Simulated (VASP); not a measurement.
# MnCuO₂: density of states by spin

Crednerite (MnCuO₂) in the monoclinic space group C2/m, with a = 5.586 Å, b = 2.917 Å, c = 5.823 Å and β = 103.7°. Computed with PBEsol+U in VASP (13 × 13 × 6 k-points). An effective U acts on Cu d (5 eV) and Mn d (4 eV). Moments: Mn 3.9 μB, on a single atom of the cell; whether another order lies lower isn't shown here. The curves are smoothed (Gaussian, σ = 0.1 eV). Projections count the spheres around the atoms.

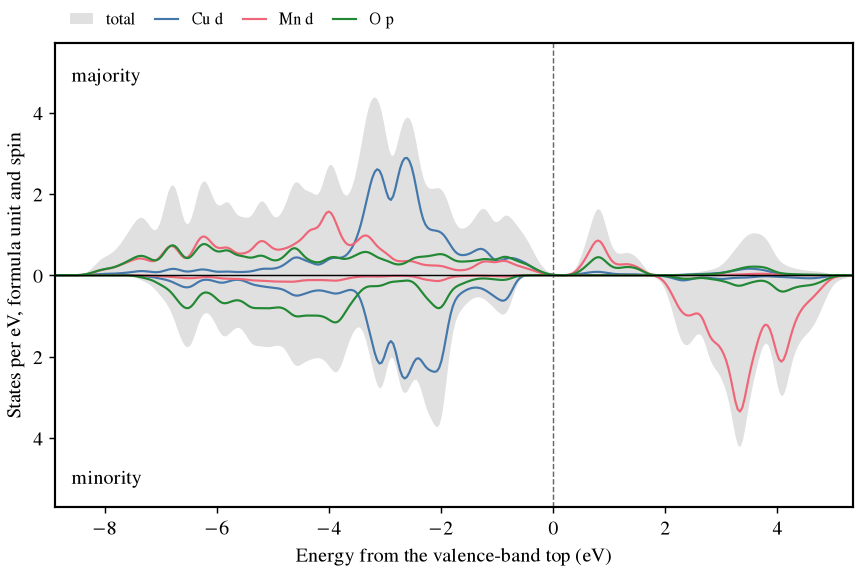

The net spin moment, the surplus of filled majority states, is 4.00 μB per formula unit. The gap is 0.4 eV wide, both spins counted. Averaged over filled and empty states, the Mn d states of the two spins are centred at −3.9 and 2.6 eV, an exchange splitting of 6.5 eV, to which U adds.

Run time: 2 min on 4 MPI ranks of AMD EPYC 9R45 (Zen 5), shared host (VASP, SCF and DOS, PBEsol+U, spin-polarised, MnCuO2, 4 atoms, k-mesh 13×13×6, cutoff 520 eV).
